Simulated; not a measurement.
Consider SrFeO3, space group Pm-3m.

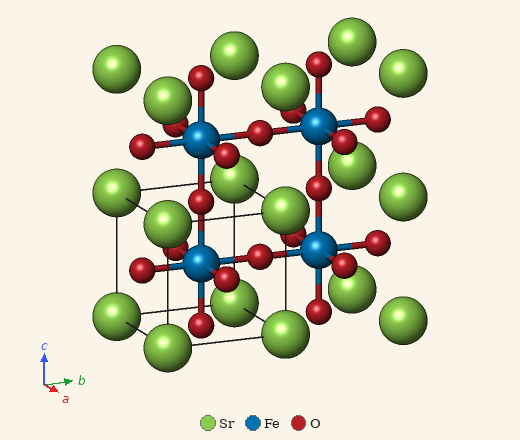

The structure (strontium green, iron blue, oxygen red). 1×2×2 cells are drawn. Some periodic images of atoms are drawn too.

It takes space group Pm-3m (No. 221, cubic). Conventional cell: a = 3.829 Å, b = 3.829 Å, c = 3.829 Å, α = 90.00°, β = 90.00°, γ = 90.00°. Nearest to Sr lie 12 O at 2.71 Å. Nearest to Fe lie 6 O at 1.91 Å. O has 2 Fe at 1.91 Å and 4 Sr at 2.71 Å nearest. Farther neighbours and most contacts between anions are not listed.

```xyz
5
Lattice="3.8288 0.0000 0.0000 0.0000 3.8288 0.0000 0.0000 0.0000 3.8288" Properties=species:S:1:pos:R:3 pbc="T T T"
Sr    0.0000    0.0000    0.0000
Fe    1.9144    1.9144    1.9144
O     0.0000    1.9144    1.9144
O     1.9144    0.0000    1.9144
O     1.9144    1.9144    0.0000
```

Computed with an electronic-structure code: PBEsol with U = 2.25 eV on Fe d; plane-wave spin-polarised DFT, collinear, PAW, exchange couplings from one run's states; PAW set soft_1. Settings: cutoff 420 eV, 8×8×8 k-mesh, Fermi-Dirac occupations, smearing width 0.05 eV, search for lower states off, 8×8×8 mesh for the sums, bands up to c44, PAW set soft 1, starting moments 0 3.4 0 0 0 μB. The run is spin-polarised. Functional: PBEsol with U = 2.25 eV on Fe d. Couplings at constrained moments. The cell is a computed entry of a database, at its computed volume; whether it is the phase that this substance takes at low temperature was not checked, so the results belong to this structure alone. The program's own search for lower states was off in the run that this rests on. This state has no gap, for one spin at least.

Adiabatic magnons with no anisotropy gap and no damping.

What does the calculation give for the magnon branches?

Without anisotropy a common turn of all spins costs nothing, so the lowest branch starts at zero at Γ. The highest branch reaches 270 meV on this path, at R. No branch goes negative on this path.

Magnon branches along the path, in meV:

| point | branch 1 |
| --- | --- |
| Γ | 0.0 |
| X | 63.3 |
| M | 151.2 |
| Γ | 0.0 |
| R | 269.9 |
| X | 63.3 |
| R | 269.9 |

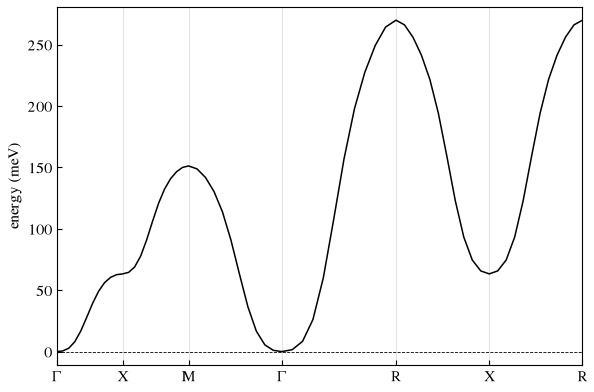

Magnon branches along the path.

Measured cost: 44 s on 4 threads of Intel Xeon Platinum 8259CL at 2.50GHz (Skylake/Cascade Lake), shared host (SCF, exchange couplings and bands, from a saved state, PBEsol+U, spin-polarised, SrFeO3, 5 atoms, k-mesh 8×8×8, cutoff 420 eV). The earlier runs whose files it reads are not counted.

[Logs and program files are shortened in this print: banners, set-up blocks, solver, clock and traceback lines can be left out without a mark of their own.]

[Logs are printed without paths, hosts, clocks, repeated set-up lines and the standing remarks that a program may print on its own settings, such as how far it seeks lower states.]

[Hosts, paths, dates, database ids (printed as entryN), source tags and the programs' standing remarks are cut or masked in the printed files.]

[Where a cell is said to come from a database of computed structures, the database is the Materials Project.]
